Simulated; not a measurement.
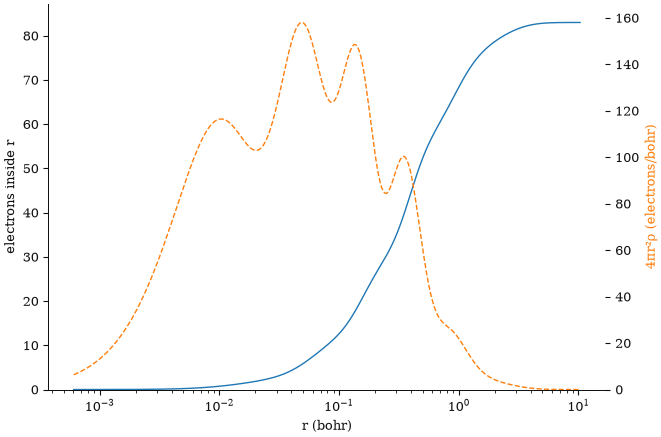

System: a free Bi atom, configuration [Xe] 4f14 5d10 6s2 6p3 (high spin). All numbers are computed, not measured: scalar-relativistic Kohn-Sham, PBEsol, spin-polarised, spherical densities, point nucleus (the in-house radial solver).

The plot shows the number of electrons inside radius r (solid) and the radial density 4πr²ρ (dashed).

Read the plot.

Answer. The count levels off at 83 electrons. Half of them lie within 0.367 bohr, 90 % within 1.40 bohr and 99 % within 3.64 bohr. The radial density has minima at 0.0203, 0.0871 and 0.247 bohr, where the count stands at 1.9, 11.0 and 30.1; these part the shells that the density resolves.

Timing: the run behind this took 0.47 s (wall time) on one thread of Arm Neoverse N1. The host was shared with other jobs, which can slow a run.
